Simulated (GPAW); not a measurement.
A computed O K-edge spectrum of one site in a crystal of O, Pb and V, with its zero at a photon energy of about 523.6 eV (LDA puts this hole about 4 eV below PBE, itself good to a few eV). Method: GPAW, LDA + U, excited-electron core hole (neutral cell) in a small cell, dipole transitions, broadening that rises with energy, without spin-orbit coupling.

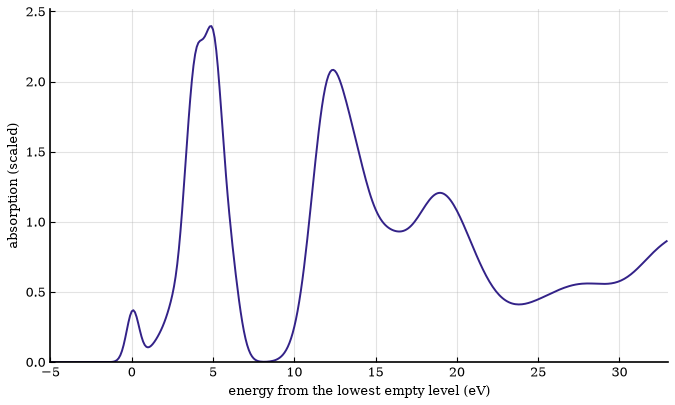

Energy from the lowest empty level; intensity scaled to a mean of 1 over the first 20 eV.

Q: Which coordination does this site have?

A K edge sees empty p states; the first features are O p mixed into the empty d states of the V neighbours, and the broad ones above probably into the cations' higher empty bands. It is atom 3 of VPbO3 (Pm-3m), with 2 V at 1.97 Å (linear, site symmetry 4/mmm). Its main maxima below 24 eV lie at 0.1 eV (0.37), 4.9 eV (2.40), 12.4 eV (2.08) and 19.0 eV (1.21), with a pre-edge feature at 0.1 eV. A near-edge spectrum doesn't fix the structure by itself; it is matched against candidates. The hole lies in one spin channel, while the script sums the empty states of both and takes the lower zero; where the two channels are split, this blurs and shifts the curve. The unit cell's mesh shows no gap over 0.35 eV. That is right for a metallic compound; for a small-gap or correlated insulator it would be the fault of the functional or of the assumed magnetic order, and the hole would be screened too well. The spins start ferromagnetically in a simple order, which needn't be the measured one; gap and edge can depend on it. The mesh is coarse (0.28 Å⁻¹ between points), so small maxima may be mesh ripples. Lifetime broadening is put in by hand, and intensities beyond about 20 eV depend on it and on the partial waves; weight that the partial waves miss at high energy is lost. The structure is a computed Materials Project entry and may be a hypothetical form.

Measured cost of the runs behind these results (GPAW, LDA+U, spin-polarised, VPbO3, cutoff 500 eV), all on 4 MPI ranks of Arm Neoverse V2, shared host:

| run | atoms | k-mesh | spectrum's k-mesh | empty bands | core hole | wall time |
| --- | --- | --- | --- | --- | --- | --- |
| SCF | 5 | 6×6×6 | – | – | – | 32 s |
| core-level spectrum | 20 | 3×3×3 | 4×4×4 | 167 | XCH | 17 min |

[Hosts, paths, dates, database ids (printed as entryN), source tags and the programs' standing remarks are cut or masked in the printed files.]

[Lists of maxima count a maximum above −3 eV only where it reaches 4 % of the highest in the window and stands out from its surroundings by 2 % of it (1.5 % where it reaches 55 %); shoulders and weaker maxima are passed over, and of the rest the first, up to two pre-edge ones and the few strongest are named.]
